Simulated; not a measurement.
# Neighbours in AuCl, shell by shell

AuCl, tetragonal, space group I4₁/amd (No. 141), with a = 6.637 Å and c = 8.278 Å. The picture shows the structure after relaxing cell and atoms with LDA.

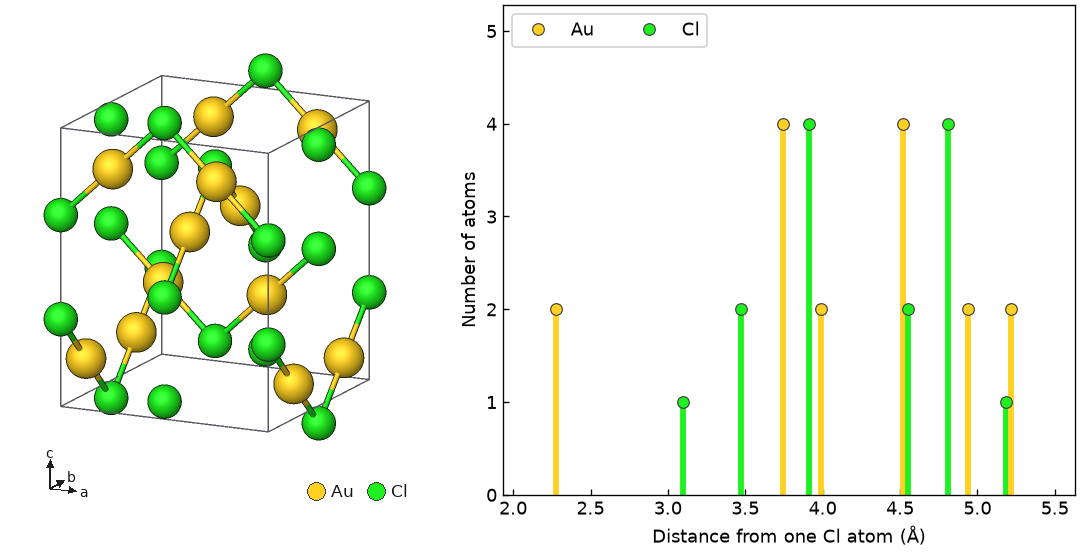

Counting outward from one Cl, the atoms come in shells: 2 Au at 2.28 Å, 1 Cl at 3.09 Å, 2 Cl at 3.47 Å and 4 Au at 3.75 Å. A pair distribution function has its peaks at these distances, each broadened by the atoms' motion. The nearest other Cl atoms lie 3.09 Å away, 1.36 times as far as the first shell.

| distance (Å) | element | atoms |
| --- | --- | --- |
| 2.275 | Au | 2 |
| 3.095 | Cl | 1 |
| 3.473 | Cl | 2 |
| 3.745 | Au | 4 |
| 3.911 | Cl | 4 |
| 3.988 | Au | 2 |
| 4.520 | Au | 4 |
| 4.551 | Cl | 2 |
| 4.808 | Cl | 4 |
| 4.939 | Au | 2 |
| 5.184 | Cl | 1 |
| 5.216 | Au | 2 |

The structure is taken as given: this run doesn't tell whether it is the form that the compound takes at room conditions.

Run time: 32 s on 1 thread of AMD EPYC 9R45 (Zen 5), shared host (cell relaxation, LDA, AuCl, 8 atoms, k-mesh 6×6×6, cutoff 420 eV).
